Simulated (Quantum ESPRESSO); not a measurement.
# Magnetic state of GdS from several starts

Does GdS prefer parallel or opposed moments, or none?

Method: PBE with U = 4.8 eV on Gd f (atomic projectors); plane waves with SSSP 1.3 efficiency PBE potentials, no spin-orbit coupling, in Quantum ESPRESSO 7.5.

## Step 1: The structure

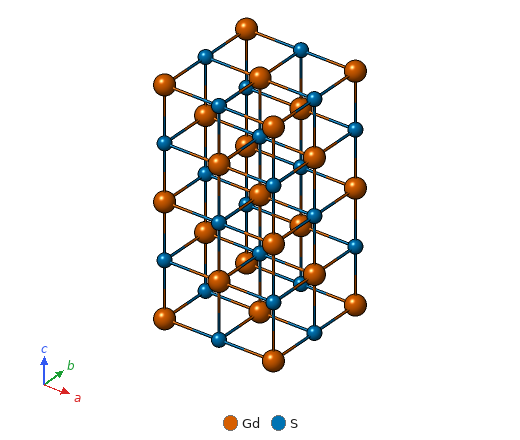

The starting structure, seen from a free direction (gadolinium orange, sulfur blue). 1×1×2 cells are drawn. This picture shows the conventional cell, with its axes. Some periodic images of atoms are drawn too.

The cell comes from Materials Project 2023-11-01, a database of computed structures, and need not be the stable phase.

The settings of this session are cheaper than careful work needs (see the inputs), so it shows what such settings give, not the properties of the crystal.

## Step 2: Start 1: ferro +

The signs are those of the starting moments on the seeded atoms, the atoms that are given a moment.

pw.in

```
&CONTROL
  calculation = 'scf'
  prefix = 'pwscf'
  outdir = './tmp'
  pseudo_dir = './pseudo'
  disk_io = 'nowf'
  tprnfor = .true.
  tstress = .true.
/
&SYSTEM
  ibrav = 0
  nat = 2
  ntyp = 2
  ecutwfc = 50
  ecutrho = 400
  nbnd = 22
  occupations = 'smearing'
  smearing = 'fd'
  degauss = 0.00367493
  nspin = 2
  starting_magnetization(1) = 0.3889
  starting_magnetization(2) = 0
/
&ELECTRONS
  conv_thr = 4d-09
  electron_maxstep = 150
  mixing_beta = 0.3
/
ATOMIC_SPECIES
Gd    157.2500 Gd.paw.z_18.atompaw.wentzcovitch.v1.2.upf
S      32.0600 s_pbe_v1.4.uspp.F.UPF
CELL_PARAMETERS bohr
   0.0000000000    5.2829153235    5.2829153235
   5.2829153235    0.0000000000    5.2829153235
   5.2829153235    5.2829153235    0.0000000000
ATOMIC_POSITIONS crystal
Gd      0.0000000000    0.0000000000    0.0000000000
S       0.5000000000    0.5000000000    0.5000000000
K_POINTS automatic
4 4 4 0 0 0
HUBBARD {atomic}
U Gd-4f 4.8000
```

The run is started by

```console
$ OMP_NUM_THREADS=1 mpirun -n 2 pw.x -nk 2 -in pw.in > pw.out
```

Log:

```text
Program PWSCF v.7.5 starts

     file Gd.paw.z_18.atompaw.wentzcovitch.v1.2.upf: wavefunction(s)  6S 0P 5D 0D 4F 0F renormalized
     Message from routine setup:
     using ibrav=0 with symmetry is DISCOURAGED, use correct ibrav instead

     K-points division:     npool     =       2
     Subspace diagonalization in iterative solution of the eigenvalue problem:

     G-vector sticks info
     --------------------
     sticks:   dense  smooth     PW     G-vecs:    dense   smooth      PW
     Sum        1531     769    235                39885    14163    2277

     Using Slab Decomposition

     bravais-lattice index     =            0
     lattice parameter (alat)  =       7.4712  a.u.
     unit-cell volume          =     294.8838 (a.u.)^3
     number of atoms/cell      =            2
     number of atomic types    =            2
     number of electrons       =        24.00
     number of Kohn-Sham states=           22
     kinetic-energy cutoff     =      50.0000  Ry
     charge density cutoff     =     400.0000  Ry
     scf convergence threshold =      4.0E-09
     mixing beta               =       0.3000
     number of iterations used =            8  plain     mixing
     Exchange-correlation=  SLA  PW   PBX  PBC
                           (   1   4   3   4   0   0   0)
     Hubbard projectors: atomic
     Hubbard parameters of DFT+U (Dudarev formulation) in eV:
     U(Gd-4f) =  4.8000

     Internal variables: lda_plus_u =T, lda_plus_u_kind = 0

     Internal variables: orbital_resolved =F, hub_pot_fix =F, apply_U = F

     celldm(1)=   7.471170  celldm(2)=   0.000000  celldm(3)=   0.000000
     celldm(4)=   0.000000  celldm(5)=   0.000000  celldm(6)=   0.000000

     crystal axes: (cart. coord. in units of alat)
               a(1) = (   0.000000   0.707107   0.707107 )
               a(2) = (   0.707107   0.000000   0.707107 )
               a(3) = (   0.707107   0.707107   0.000000 )

     reciprocal axes: (cart. coord. in units 2 pi/alat)
               b(1) = ( -0.707107  0.707107  0.707107 )
               b(2) = (  0.707107 -0.707107  0.707107 )
               b(3) = (  0.707107  0.707107 -0.707107 )

     PseudoPot. # 1 for Gd read from file:
     Gd.paw.z_18.atompaw.wentzcovitch.v1.2.upf
     Pseudo is Projector augmented-wave + core cor, Zval = 18.0
     Generated using ATOMPAW code
     Shape of augmentation charge: BESSEL
     Using radial grid of 1110 points,  8 beta functions with:
                l(1) =   0
                l(2) =   0
                l(3) =   1
                l(4) =   1
                l(5) =   2
                l(6) =   2
                l(7) =   3
                l(8) =   3
     Q(r) pseudized with 0 coefficients

     PseudoPot. # 2 for S  read from file:
     s_pbe_v1.4.uspp.F.UPF
     Pseudo is Ultrasoft + core correction, Zval =  6.0
     Generated by new atomic code, or converted to UPF format
     Using radial grid of  907 points,  6 beta functions with:
                l(1) =   0
                l(2) =   0
                l(3) =   1
                l(4) =   1
                l(5) =   2
                l(6) =   2
     Q(r) pseudized with  8 coefficients,  rinner =    1.300   1.300   1.300
                                                       1.300   1.300

     atomic species   valence    mass     pseudopotential
     Gd               18.00   157.25000     Gd( 1.00)
     S                 6.00    32.06000     S ( 1.00)

     Starting magnetic structure
     atomic species   magnetization
     Gd              0.389
     S               0.000

     48 Sym. Ops., with inversion, found

   Cartesian axes

     site n.     atom                  positions (alat units)
         1        Gd     tau(   1) = (   0.0000000   0.0000000   0.0000000  )
         2        S      tau(   2) = (   0.7071068   0.7071068   0.7071068  )

     number of k points=     8  Fermi-Dirac smearing, width (Ry)=  0.0037
                       cart. coord. in units 2pi/alat
        k(    1) = (   0.0000000   0.0000000   0.0000000), wk =   0.0156250
        k(    2) = (   0.1767767   0.1767767  -0.1767767), wk =   0.1250000
        k(    3) = (  -0.3535534  -0.3535534   0.3535534), wk =   0.0625000
        k(    4) = (   0.3535534   0.0000000   0.0000000), wk =   0.0937500
        k(    5) = (  -0.1767767  -0.5303301   0.5303301), wk =   0.3750000
        k(    6) = (   0.0000000  -0.3535534   0.3535534), wk =   0.1875000
        k(    7) = (  -0.7071068   0.0000000   0.0000000), wk =   0.0468750
        k(    8) = (  -0.7071068   0.3535534   0.0000000), wk =   0.0937500

     Dense  grid:    39885 G-vectors     FFT dimensions: (  48,  48,  48)

     Smooth grid:    14163 G-vectors     FFT dimensions: (  36,  36,  36)

     Generating pointlists ...
     new r_m :   0.2917 (alat units)  2.1792 (a.u.) for type    1
     new r_m :   0.2917 (alat units)  2.1792 (a.u.) for type    2

     Initial potential from superposition of free atoms

     starting charge      23.9948, renormalised to      24.0000

     STARTING HUBBARD OCCUPATIONS:

     =================== HUBBARD OCCUPATIONS ===================
     ------------------------ ATOM    1 ------------------------
     Tr[ns(  1)] (up, down, total) =   7.00000  0.00000  7.00000
     Atomic magnetic moment for atom   1 =   7.00000
     [... lines left out ...]
     Number of occupied Hubbard levels =    7.0000

     Atomic wfc used for Hubbard projectors are NOT orthogonalized

     Starting wfcs are   36 randomized atomic wfcs
     Checking if some PAW data can be deallocated...

     Self-consistent Calculation

     iteration #  1     ecut=    50.00 Ry     beta= 0.30
     Davidson diagonalization with overlap
     ethr =  1.00E-02,  avg # of iterations =  6.8

     =================== HUBBARD OCCUPATIONS ===================
     ------------------------ ATOM    1 ------------------------
     Tr[ns(  1)] (up, down, total) =   7.00738  0.09478  7.10216
     Atomic magnetic moment for atom   1 =   6.91260
     [... lines left out ...]
     Number of occupied Hubbard levels =    7.1022

     total energy              =    -708.23958011 Ry
     estimated scf accuracy    <       0.27554956 Ry

     total magnetization       =     7.44 Bohr mag/cell
     absolute magnetization    =     7.59 Bohr mag/cell

     iteration #  2     ecut=    50.00 Ry     beta= 0.30
     Davidson diagonalization with overlap
     ethr =  1.15E-03,  avg # of iterations =  2.4

     total energy              =    -708.35699094 Ry
     estimated scf accuracy    <       0.12299313 Ry

     total magnetization       =     7.38 Bohr mag/cell
     absolute magnetization    =     7.53 Bohr mag/cell

     iteration #  3     ecut=    50.00 Ry     beta= 0.30
     Davidson diagonalization with overlap
     ethr =  5.12E-04,  avg # of iterations =  1.2

     total energy              =    -708.37880364 Ry
     estimated scf accuracy    <       0.01656257 Ry

     total magnetization       =     7.22 Bohr mag/cell
     absolute magnetization    =     7.38 Bohr mag/cell

     [... further iterations left out ...]

     iteration #  8     ecut=    50.00 Ry     beta= 0.30
     Davidson diagonalization with overlap
     ethr =  8.38E-09,  avg # of iterations =  3.6

     total energy              =    -708.38147476 Ry
     estimated scf accuracy    <       0.00000034 Ry

     total magnetization       =     7.12 Bohr mag/cell
     absolute magnetization    =     7.21 Bohr mag/cell

     iteration #  9     ecut=    50.00 Ry     beta= 0.30
     Davidson diagonalization with overlap
     ethr =  1.41E-09,  avg # of iterations =  2.1

     total energy              =    -708.38147490 Ry
     estimated scf accuracy    <       0.00000005 Ry

     total magnetization       =     7.12 Bohr mag/cell
     absolute magnetization    =     7.21 Bohr mag/cell

     iteration # 10     ecut=    50.00 Ry     beta= 0.30
     Davidson diagonalization with overlap
     ethr =  1.98E-10,  avg # of iterations =  3.7

     total energy              =    -708.38147496 Ry
     estimated scf accuracy    <       0.00000002 Ry

     total magnetization       =     7.12 Bohr mag/cell
     absolute magnetization    =     7.21 Bohr mag/cell

     iteration # 11     ecut=    50.00 Ry     beta= 0.30
     Davidson diagonalization with overlap
     ethr =  7.23E-11,  avg # of iterations =  2.2

     Magnetic moment per site  (integrated on atomic sphere of radius R)
     atom   1 (R=0.292)  charge= 15.1854  magn=  7.0138
     atom   2 (R=0.292)  charge=  5.2275  magn= -0.0423

     End of self-consistent calculation

     =================== HUBBARD OCCUPATIONS ===================
     ------------------------ ATOM    1 ------------------------
     Tr[ns(  1)] (up, down, total) =   7.00947  0.05895  7.06842
     Atomic magnetic moment for atom   1 =   6.95052
     [... lines left out ...]
     Number of occupied Hubbard levels =    7.0684

     [... lines left out ...]
     the Fermi energy is    13.7347 ev

!    total energy              =    -708.38147497 Ry
     estimated scf accuracy    <          2.0E-09 Ry
     smearing contrib. (-TS)   =      -0.00071708 Ry
     internal energy E=F+TS    =    -708.38075789 Ry

     The total energy is F=E-TS. E is the sum of the following terms:
     one-electron contribution =     -97.08320199 Ry
     hartree contribution      =      64.97624151 Ry
     xc contribution           =     -32.23003636 Ry
     ewald contribution        =    -178.49355274 Ry
     Hubbard energy            =       0.00862364 Ry
     one-center paw contrib.   =    -465.55883194 Ry

     total magnetization       =     7.12 Bohr mag/cell
     absolute magnetization    =     7.21 Bohr mag/cell

     convergence has been achieved in  11 iterations

     Forces acting on atoms (cartesian axes, Ry/au):

     atom    1 type  1   force =     0.00000000    0.00000000    0.00000000
     atom    2 type  2   force =     0.00000000    0.00000000   -0.00000000

     Total force =     0.000000     Total SCF correction =     0.000000

     Computing stress (Cartesian axis) and pressure

          total   stress  (Ry/bohr**3)                   (kbar)     P=       16.25
   0.00011048   0.00000000   0.00000000           16.25        0.00        0.00
   0.00000000   0.00011048   0.00000000            0.00       16.25        0.00
   0.00000000   0.00000000   0.00011048            0.00        0.00       16.25

=------------------------------------------------------------------------------=
   JOB DONE.
=------------------------------------------------------------------------------=
```

It took 40 s on 2 MPI ranks of Arm Neoverse V1, shared host; peak memory 0.31 GiB.

Spin moment in the atom's sphere by atom:

```csv
atom,spin moment in the atom's sphere (μB)
Gd1,7.01
S2,-0.04
```

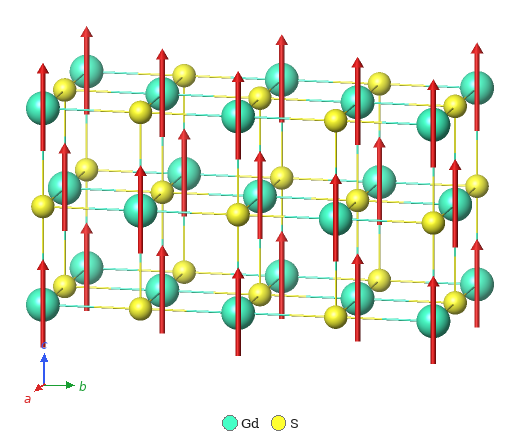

Spin moment in the atom's sphere as arrows, the longest 7.01 μB. Up and down stand for the sign. Arrows give size and sign along the axis of quantisation, drawn up and down the page. 1×2×1 conventional cells are drawn. Some periodic images of atoms are drawn too.

This step gave:

```yaml
smearing_term_ts: 0.009756 eV
pressure: 1.625 GPa
magnetization: 7.124 μB
absolute_magnetization: 7.212 μB
final_state: ferromagnetic
```

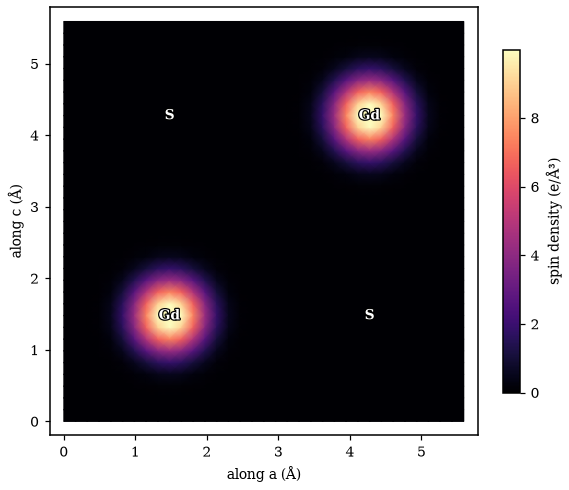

Spin density in the ac plane of the conventional cell at fractional y = 0.000, with atoms of Gd and S within 0.2 Å of it. The map starts off the cell's origin, so that atoms lie inside it.

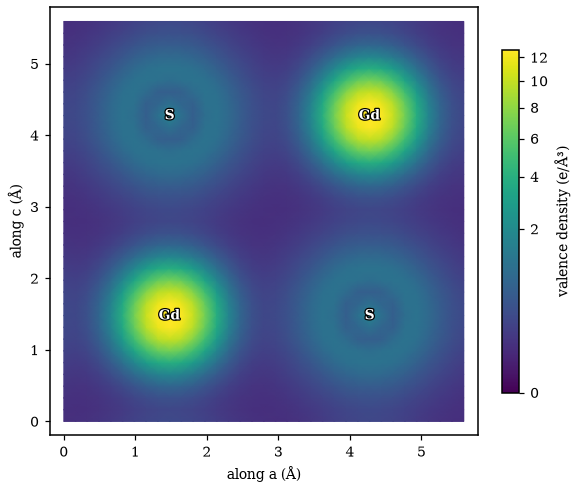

Valence density in the ac plane of the conventional cell at fractional y = 0.000, with atoms of Gd and S within 0.2 Å of it. It is the smooth field of the valence electrons, not physical close to the nuclei. The map starts off the cell's origin, so that atoms lie inside it. The colour scale is stretched toward low values.

(Continued in part 2 of 2.)

[Logs and program files are shortened in this print: banners, set-up blocks, solver, clock and traceback lines can be left out without a mark of their own.]

[Logs are printed without paths, hosts, clocks, repeated set-up lines and the standing remarks that a program may print on its own settings, such as how far it seeks lower states.]

[Hosts, paths, dates, database ids (printed as entryN), source tags and the programs' standing remarks are cut or masked in the printed files.]

[Where a cell is said to come from a database of computed structures, the database is the Materials Project.]
